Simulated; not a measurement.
# How many bands does the GW gap of Te2Pd (layers cut from the bulk crystal) need?

How do accuracy and time trade against each other in G0W0 on Te2Pd (layers cut from the bulk crystal)?

Calculated with an electronic-structure code; G0W0 on PBE, plane waves, PAW.

**1. Set-up**

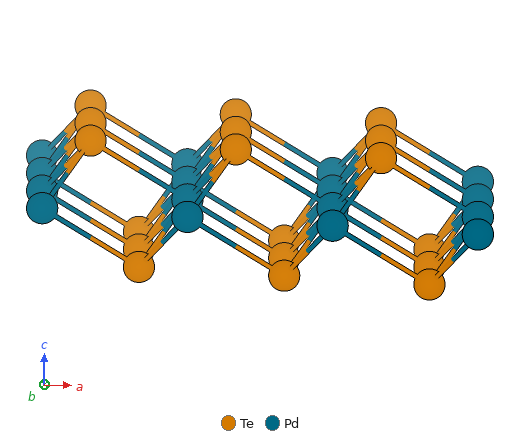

The cell as given, nearly edge on (tellurium orange, palladium blue). 3×3×1 cells are drawn. Some periodic images of atoms are drawn too.

The cell holds 3 atoms: 2 Te and 1 Pd. Its edges and angles: a = 3.973 Å, b = 3.973 Å, c = 28.800 Å, α = 90.0°, β = 90.0°, γ = 120.0°. It derives from Te2Pd. Vacuum lies along c.

Coordinates:

```cif
data_structure
_symmetry_space_group_name_H-M 'P 1'
_symmetry_Int_Tables_number 1
_cell_length_a 3.9733
_cell_length_b 3.9733
_cell_length_c 28.8000
_cell_angle_alpha 90.000
_cell_angle_beta 90.000
_cell_angle_gamma 120.000
_cell_volume 393.75
loop_
_atom_site_label
_atom_site_type_symbol
_atom_site_fract_x
_atom_site_fract_y
_atom_site_fract_z
_atom_site_occupancy
Te1 Te 0.66667 0.33333 0.45140 1
Pd2 Pd 0.00000 0.00000 0.50000 1
Te3 Te 0.33333 0.66667 0.54860 1
```

The structure was relaxed with PBE-D3(BJ). The runs that relaxed it are not among those shown. Spin-orbit coupling is left out unless a step names it. The default PAW set here is soft_2. Its files were made with PBE. The Coulomb interaction is cut off across the vacuum.

**2. 193 empty bands, screening to 36 eV**

G0W0 replaces the xc potential by the self-energy, built once from these orbitals. Only a window of levels is corrected, while the sums run over the empty bands that the input names.

The input, input.yaml:

```yaml
crystal:
  lattice:
    - [3.9732966514, 0.0, 0.0]
    - [-1.9866483257, 3.4409758369, 0.0]
    - [0.0, 0.0, 28.8]
  atoms:
    - { symbol: Te, position: [0.6666666667, 0.3333333333, 0.4514001764] }
    - { symbol: Pd, position: [0.0, 0.0, 0.5] }
    - { symbol: Te, position: [0.3333333333, 0.6666666667, 0.5485998236] }
  periodic: [true, true, false]
kpoints:
  mp_grid: { grid: [6, 6, 1] }
hamiltonian:
  xc: pbe
scf:
  occupations: { method: fixed }
gw:
  n_empty_bands: 193
  ecut_chi: 36
  qp_bands: [v2, c2]
  qp_kpoints: band_edges
  screening: { model: contour_deformation }
```

The run is started by

```
> dft run input.yaml --threads 4 --pin off --max-ram 17510MiB --backend cpu --events-out ev --progress --plain --runs-dir out
```

Numbers of over 12 decimals in the logs are rounded to 6 here.

The program printed:

```text
Engine: dft, aarch64-unknown-linux-gnu
Pseudopotentials: kind: paw
Pseudopotential: Te, paw, valence charge 16, recommended cutoff 420 eV (normal), Te.paw
Pseudopotential: Pd, paw, valence charge 18, recommended cutoff 420 eV (normal), Pd.paw
Functional definition: PBE
  parameter kappa = 0.804
  parameter beta = 0.066725
  exchange = pbe_x(kappa = kappa, mu = beta*pi^2/3)
  correlation = pbe_c(beta = beta)
Crystal: 3 atoms, lattice volume = 393.754 Å³
Basis set: ecut = 420 eV, 7789 PW (Γ)
Bands: 30, of which v1, the nominal top of the filled ones, is band 25 counted from 1 (24 counted from 0)
Symmetry: 12 space group operations
Space group: P-3m1 (ITA 164), of the structure as read, at distance tolerance 7.3e-5 Å
k-points: 7 of 36
Non-local potential: Te, projectors of the file, l = 0: 2, l = 1: 2, l = 2: 2, l = 3: 2
Non-local potential: Pd, projectors of the file, l = 0: 2, l = 1: 2, l = 2: 2, l = 3: 1
PAW form: soft (Blöchl's): semilocal exchange-correlation on the pseudo side does not see the compensation charge
PAW one-centre angular grid: Te, 590 points (default); XC on 64 Gauss nodes
PAW one-centre angular grid: Pd, 590 points (default); XC on 64 Gauss nodes
Initial density: superposition of atomic densities (neutral atoms: chi_scale 0, normalization atom), corrected by the library's trained network
Initial wavefunctions: pseudopotential atomic-orbital guess
Functional: x = pbe(κ = 0.804, μ = 0.219515), c = pbe(β = 0.066725)
SCF iter   1: F=—  HF=-20933.468125 eV  |F-HF|=—  |Δ(HF+E_count)|=         —  Δρ=2.46e-3  dr2=3.67e-2  ethr=1.77e-3  ⟨swp⟩=6.7  Hψ=1045  notcnv=0  defer=21
preconditioner: auto → Resta (q_TF=auto, 1.934 Å⁻¹)  ε∞=2.1  [insulator: Δε(μ)=0.452 eV  Ē_g=8.201 eV  n_scr=46 (ndim 8)  ℏωp=8.8 eV  f_vac=0.764  ε∞_Penn≈2.1  vacuum switching on, ρ_ref=4.9e-3 e/Å³]
SCF iter   2: F=—  HF=-20933.467404 eV  |F-HF|=—  |Δ(HF+E_count)|=   7.21e-4  Δρ=2.96e-3  dr2=5.57e-2  ethr=7.33e-5  ⟨swp⟩=4.1  Hψ=566  notcnv=0  defer=21
SCF iter   3: F=—  HF=-20933.458966 eV  |F-HF|=—  |Δ(HF+E_count)|=   8.44e-3  Δρ=3.57e-4  dr2=4.69e-4  ethr=7.33e-5  ⟨swp⟩=3.0  Hψ=296  notcnv=0  defer=21
SCF iter   4: F=—  HF=-20933.459304 eV  |F-HF|=—  |Δ(HF+E_count)|=   3.38e-4  Δρ=1.24e-4  dr2=9.97e-5  ethr=9.37e-7  ⟨swp⟩=3.0  Hψ=473  notcnv=0  defer=21
SCF iter   5: F=—  HF=-20933.459291 eV  |F-HF|=—  |Δ(HF+E_count)|=   1.28e-5  Δρ=3.01e-5  dr2=4.49e-6  ethr=1.99e-7  ⟨swp⟩=4.0  Hψ=468  notcnv=0  defer=21
SCF iter   6: F=—  HF=-20933.459292 eV  |F-HF|=—  |Δ(HF+E_count)|=   6.47e-7  Δρ=1.41e-5  dr2=9.22e-7  ethr=8.98e-9  ⟨swp⟩=3.0  Hψ=455  notcnv=0  defer=21
SCF iter   7: F=-20933.459292 eV  HF=-20933.459292 eV  |F-HF|=3.98e-8  |Δ(HF+E_count)|=   7.02e-8  Δρ=2.35e-6  dr2=2.48e-8  ethr=2.00e-10  ⟨swp⟩=20.7  Hψ=1477  notcnv=0
SCF 1 converged in 7 iterations: F = -20933.459292 eV  dr2 = 2.48e-8
  greatest PAW one-centre occupation: 0.999 electrons in one spin orbital (limit 2), on the Pd atom at site 1 (counted from 0), in its partial waves of l = 0
NSCF: frozen V_eff on 7 k-points
G₀W₀ screening: q 1/7
[... further progress lines ...]
SCF converged after 7 iterations
Free energy (F): -20933.459292 eV
Harris-Foulkes:  -20933.459292 eV  (|F-HF|=3.98e-8)
Internal energy: -20933.459292 eV  (E = F + TS)
E sigma→0 (E₀):  -20933.459292 eV
Fermi energy:    -4.529762 eV
--- Per-component energies (eV) ---
  E_band       = -1552.035864
  E_kinetic    = 874.241229
  E_local      = -100628.563991  (includes V_loc(G=0)·N_el)
  E_nonlocal   = -404.610740
  E_hartree    = 50057.853397
  E_xc         = -417.154449
  E_vxc        = -419.739471  (∫ρ·V_xc dr)
  E_paw        = -13074.686822  (= ΣΔE_a)
  E_vpaw       = -1089.087968  (= ΣTr[D̂ρ^β])
  E_aug_tail   = -0.000184  (compensation charges beyond the density's cutoff)
  E_ewald      = 42659.462268
  E_smearing   = -0.000000  (= −TS)
  E_closure    = -0.000000  (closes the sum)
  Σ components = -20933.459292   (vs F -20933.459292, Δ=0.00e0)
--- Band table (eV; the first three rows and the last of 7) ---
  k-point 0: bands = [... 21 lower, -6.6807, -5.3700, -4.5298, -4.5298, -2.8517, -2.8517, -0.7472 (-0.7490°), -0.5392, ... 1 higher]
  k-point 1: bands = [... 21 lower, -6.9662, -5.5998, -4.9885, -4.9424, -4.1112, -3.0433, -0.2958 (-0.2986°), -0.1386, ... 1 higher]
  k-point 2: bands = [... 21 lower, -7.4178, -6.8863, -5.9396, -5.7895, -3.9116, -3.1146, -0.6885, 0.4590, ... 1 higher]
  k-point 6: bands = [... 21 lower, -7.9237, -7.1485, -6.6418, -6.6418, -4.0486, -4.0486, 0.3411, 1.8204, ... 1 higher]
  ° read free of the cell's end (the report's vacuum.weakly_bound_levels)
--- G₀W₀: contour deformation, 8 samples at zero and on the imaginary axis and 1 off it, 36 q-points, 193 empty bands' worth ---
  eigenvalues of the whole cell's RPA ε∞ on this k-mesh (on a slab, of 1 + 4πα/V) = 1.1861, 12.6775, 12.6775; static W/v taken at q = 0 is 0.273499
  bands read: the sum over 218 bands ends inside a degenerate multiplet in 2 slots, whose members it reads at an even weight; the widest, k=0: bands 218 to 219 (counted from 1) at 1/2 each
  gw.qp_kpoints: band_edges: 7 of 7 stored k-points solved, in 1 pass; an edge of the gap read off the rows below is read off those points alone
    ik  band        ε_KS         Σx   Σc(E_QP)       V_xc       Z   E_QP_lin       E_QP  E_QP is
     0    24     -4.5298   -15.7428     0.9616   -14.9953  0.6576    -4.3186    -4.3156  root
     0    25     -4.5298   -15.7428     0.9616   -14.9953  0.6576    -4.3186    -4.3156  root
     0    26     -2.8517   -16.5018    -2.3798   -19.4913  0.6309    -2.2140    -2.2421  root
     0    27     -2.8517   -16.5018    -2.3798   -19.4913  0.6309    -2.2140    -2.2421  root
     1    24     -4.9885   -14.1937     1.1197   -13.1414  0.6446    -4.9217    -4.9210  root
     1    25     -4.9424   -17.3463     1.5021   -16.0443  0.6705    -4.7372    -4.7423  root
     1    26     -4.1112   -15.6793    -1.8964   -18.1134  0.6574    -3.5433    -3.5734  root
     1    27     -3.0433   -15.2926    -2.5826   -18.4475  0.6280    -2.4413    -2.4711  root
     2    24     -5.9396   -18.0329     2.1356   -16.0422  0.6371    -5.7965    -5.7947  root
     2    25     -5.7895   -17.0770     1.8057   -15.3844  0.6307    -5.6776    -5.6764  root
     2    26     -3.9116   -15.0405    -2.0870   -17.6300  0.6427    -3.3799    -3.4090  root
     2    27     -3.1146   -15.1331    -2.6722   -18.3719  0.6176    -2.5294    -2.5481  root
     3    24     -6.5918   -15.8902     2.0682   -13.9025  0.6279    -6.5118    -6.5113  root
     3    25     -6.3396   -14.8537     1.8674   -13.0169  0.6256    -6.3086    -6.3089  root
     3    26     -3.5341   -15.6326    -2.5713   -18.7392  0.6277    -2.9568    -2.9989  root
     3    27     -3.1051   -15.3725    -2.6935   -18.6358  0.6443    -2.4978    -2.5354  root
     4    24     -6.2210   -21.2637     2.7100   -18.7360  0.6301    -6.0427    -6.0386  root
     4    25     -5.0742   -16.0683     1.4235   -14.7654  0.6452    -4.9549    -4.9536  root
     4    26     -4.0410   -14.4643    -2.2167   -17.1843  0.6504    -3.5148    -3.5377  root
     4    27     -3.7285   -14.7085    -2.3269   -17.5587  0.6392    -3.1736    -3.2053  root
     5    24     -6.6590   -20.4442     3.0553   -17.5071  0.6270    -6.5412    -6.5408  root
     5    25     -6.0006   -18.5456     2.3155   -16.3455  0.6282    -5.8862    -5.8851  root
     5    26     -4.0718   -14.7038    -2.1868   -17.3884  0.6490    -3.5494    -3.5738  root
     5    27     -3.5335   -14.9281    -2.6821   -18.1426  0.6397    -2.9495    -3.0010  root
     6    24     -6.6418   -24.3984     3.7958   -20.7675  0.6136    -6.4790    -6.4769  root
     6    25     -6.6418   -24.3984     3.7958   -20.7675  0.6136    -6.4790    -6.4769  root
     6    26     -4.0486   -14.3508    -2.3748   -17.2344  0.6437    -3.5171    -3.5398  root
     6    27     -4.0486   -14.3508    -2.3748   -17.2344  0.6437    -3.5171    -3.5398  root
```

It took 53 s on 4 threads of Arm Neoverse V1, shared host; peak memory 1.4 GiB.

In the SCF lines HF is the Harris–Foulkes energy and dr2 the Hartree energy of the density residual, in eV; the loop may stop once dr2 is under the threshold and the program's other checks hold. Hψ counts applications of the Hamiltonian.

This step gave:

| Item | Value |
| --- | --- |
| bands summed | 218 |
| plane waves in the screening matrix | 167 |
| q-points in the mesh | 36 |
| G0W0 gap on the mesh | 0.7418 eV |
| k of the valence top | 0, 0, 0 |
| k of the conduction bottom | 0.1667, 0.3333, 0 |
| starting gap on the mesh | 0.4186 eV |
| Z at the valence top | 0.6576 |
| Z at the conduction bottom | 0.6490 |
| least direct G0W0 gap on the computed points | 1.169 eV |

The gap on the mesh goes from 0.42 eV to 0.74 eV, a correction of +0.32 eV, though a band edge has moved to another state.

**3. 468 empty bands, screening to 65 eV**

Another rung: the empty bands reach about as high as the screening cutoff, so the two stay in balance.

input.yaml, as its differences from that of step 2:

```diff
@@ -16,5 +16,6 @@
   occupations: { method: fixed }
+  convergence: { dr2_threshold: 1.0e-10 }
 gw:
-  n_empty_bands: 193
-  ecut_chi: 36
+  n_empty_bands: 468
+  ecut_chi: 65.0
   qp_bands: [v2, c2]
```

The program printed:

```text
[...]
Crystal: 3 atoms, lattice volume = 393.754 Å³
Basis set: ecut = 420 eV, 7789 PW (Γ)
Bands: 30, of which v1, the nominal top of the filled ones, is band 25 counted from 1 (24 counted from 0)
Symmetry: 12 space group operations
[...]
k-points: 7 of 36
[...]
SCF iter   1: F=—  HF=-20933.468125 eV  |F-HF|=—  |Δ(HF+E_count)|=         —  Δρ=2.46e-3  dr2=3.67e-2  ethr=1.77e-3  ⟨swp⟩=6.7  Hψ=1045  notcnv=0  defer=21
[...]
SCF iter  10: F=-20933.459292 eV  HF=-20933.459292 eV  |F-HF|=5.82e-11  |Δ(HF+E_count)|=  2.15e-10  Δρ=2.51e-8  dr2=2.83e-12  ethr=1.00e-12  ⟨swp⟩=20.7  Hψ=1234  notcnv=0
SCF 1 converged in 10 iterations: F = -20933.459292 eV  dr2 = 2.83e-12
[...]
NSCF: frozen V_eff on 7 k-points
G₀W₀ screening: q 1/7
[... further progress lines ...]
SCF converged after 10 iterations
Free energy (F): -20933.459292 eV
[...]
Internal energy: -20933.459292 eV  (E = F + TS)
E sigma→0 (E₀):  -20933.459292 eV
Fermi energy:    -4.530060 eV
[...]
--- Band table (eV; the first three rows and the last of 7) ---
  k-point 0: bands = [... 21 lower, -6.6810, -5.3702, -4.5301, -4.5301, -2.8520, -2.8520, -0.7479 (-0.7497°), -0.5399, ... 1 higher]
  k-point 1: bands = [... 21 lower, -6.9666, -5.6001, -4.9888, -4.9427, -4.1115, -3.0437, -0.2965 (-0.2994°), -0.1396, ... 1 higher]
  k-point 2: bands = [... 21 lower, -7.4181, -6.8866, -5.9399, -5.7898, -3.9118, -3.1149, -0.6887, 0.4585, ... 1 higher]
  k-point 6: bands = [... 21 lower, -7.9240, -7.1488, -6.6421, -6.6421, -4.0489, -4.0489, 0.3408, 1.8202, ... 1 higher]
  ° read free of the cell's end (the report's vacuum.weakly_bound_levels)
[...]
0    24     -4.5301   -15.7428     0.6430   -14.9953  0.6515    -4.6353    -4.6345  root
     0    25     -4.5301   -15.7428     0.6430   -14.9953  0.6515    -4.6353    -4.6345  root
     0    26     -2.8520   -16.5018    -2.6370   -19.4912  0.6259    -2.4992    -2.4995  root
     0    27     -2.8520   -16.5018    -2.6370   -19.4912  0.6259    -2.4992    -2.4995  root
     1    24     -4.9888   -14.1937     0.8746   -13.1414  0.6395    -5.1698    -5.1664  root
     1    25     -4.9427   -17.3463     1.2044   -16.0443  0.6631    -5.0364    -5.0403  root
     1    26     -4.1115   -15.6793    -2.1258   -18.1134  0.6524    -3.7930    -3.8032  root
     1    27     -3.0437   -15.2926    -2.8473   -18.4474  0.6237    -2.7236    -2.7361  root
[...]
6    24     -6.6421   -24.3983     3.6076   -20.7674  0.6103    -6.6654    -6.6654  root
     6    25     -6.6421   -24.3983     3.6076   -20.7674  0.6103    -6.6654    -6.6654  root
     6    26     -4.0489   -14.3508    -2.6024   -17.2344  0.6385    -3.7571    -3.7677  root
     6    27     -4.0489   -14.3508    -2.6024   -17.2344  0.6385    -3.7571    -3.7677  root
```

Run time: 3.8 min. Hardware: 4 threads; peak memory 3.1 GiB.

Numbers from this step:

```yaml
bands_summed: 493
plane_waves_in_the_screening_matrix: 487
q_points_in_the_mesh: 36
g0w0_gap_on_the_mesh: 0.8314 eV
k_of_the_valence_top: 0, 0, 0
k_of_the_conduction_bottom: 0, 0.1667, 0
starting_gap_on_the_mesh: 0.4186 eV
z_at_the_valence_top: 0.6515
z_at_the_conduction_bottom: 0.6524
least_direct_g0w0_gap_on_the_computed_points: 1.237 eV
```

Against the run with 6×6×1 mesh, 193 empty bands, screening to 36 eV, the gap moves by +0.09 eV.

**4. Convergence and cost**

Times are wall times on 4 threads of Arm Neoverse V1, shared host, good to a factor of about two.

| mesh | files | frequency | bands summed | cutoff (eV) | start (eV) | G0W0 (eV) | time | host memory (GiB) |
| --- | --- | --- | --- | --- | --- | --- | --- | --- |
| 6×6×1 | default PAW | contour deformation | 218 | 36 | 0.419 | 0.742 | 53 s | 1.4 |
| 6×6×1 | default PAW | contour deformation | 493 | 65 | 0.419 | 0.831 | 3.8 min | 3.1 |

How the two edges are built up, in eV (the quasiparticle level is the starting level plus Σx plus Σc less Vxc):

| run | edge | start | Σx | Σc | Vxc | Z | QP |
| --- | --- | --- | --- | --- | --- | --- | --- |
| 218 bands | valence top | -4.53 | -15.74 | 0.96 | -15.00 | 0.66 | -4.32 |
| 218 bands | conduction bottom | -4.07 | -14.70 | -2.19 | -17.39 | 0.65 | -3.57 |
| 493 bands | valence top | -4.53 | -15.74 | 0.64 | -15.00 | 0.65 | -4.63 |
| 493 bands | conduction bottom | -4.11 | -15.68 | -2.13 | -18.11 | 0.65 | -3.80 |

 Where G0W0 reorders the edges (218 bands), the two states listed lie further apart at the start than the starting gap.

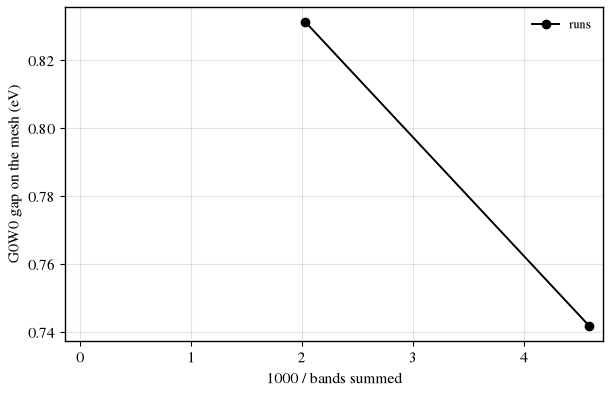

The gap against one over the number of bands.

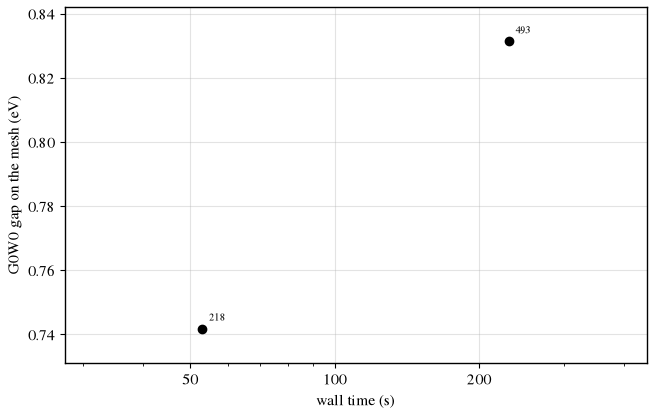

Result against wall time.

**5. Results**

- 218 bands, 36 eV: 0.742 eV
- 493 bands, 65 eV: 0.831 eV
- mesh and start: 6×6×1, PBE

What this shows: From 218 to 493 bands the gap moves by +0.09 eV while the time grows 4.3-fold. The states at the edges change along the series or lie close to crossing, so no limit is drawn from it. The 6×6×1 mesh misses a band edge: over a band path and its finer mesh (run apart) the PBE gap is 0.18 eV, so the G0W0 gap over the zone may lie about 0.24 eV below its value on the mesh. The mesh in the plane is coarse for a sheet; gap and any exciton binding can still move on denser ones. The runs have no spin polarisation. For a closed low-spin shell that is the natural state; where a d or f shell is open it is a constraint, and the gap is then not the crystal's own. With d states at the gap, one-shot GW leans hard on its start. The many-body steps are scalar-relativistic: spin-orbit coupling is not in them.

[Paths, hosts, dates, memory and timing lines, banners, echoed tables and standing remarks are left out of the program output.]

[Logs are printed without paths, hosts, clocks, repeated set-up lines and the standing remarks that a program may print on its own settings, such as how far it seeks lower states.]

[Runs of the session that timed out or met a known fault of the program may be left out.]

[Cells called generated may have been cut or substituted from an entry of the Crystallography Open Database or the Materials Project.]

[Hosts, paths, dates, database ids (printed as entryN), source tags and the programs' standing remarks are cut or masked in the printed files.]
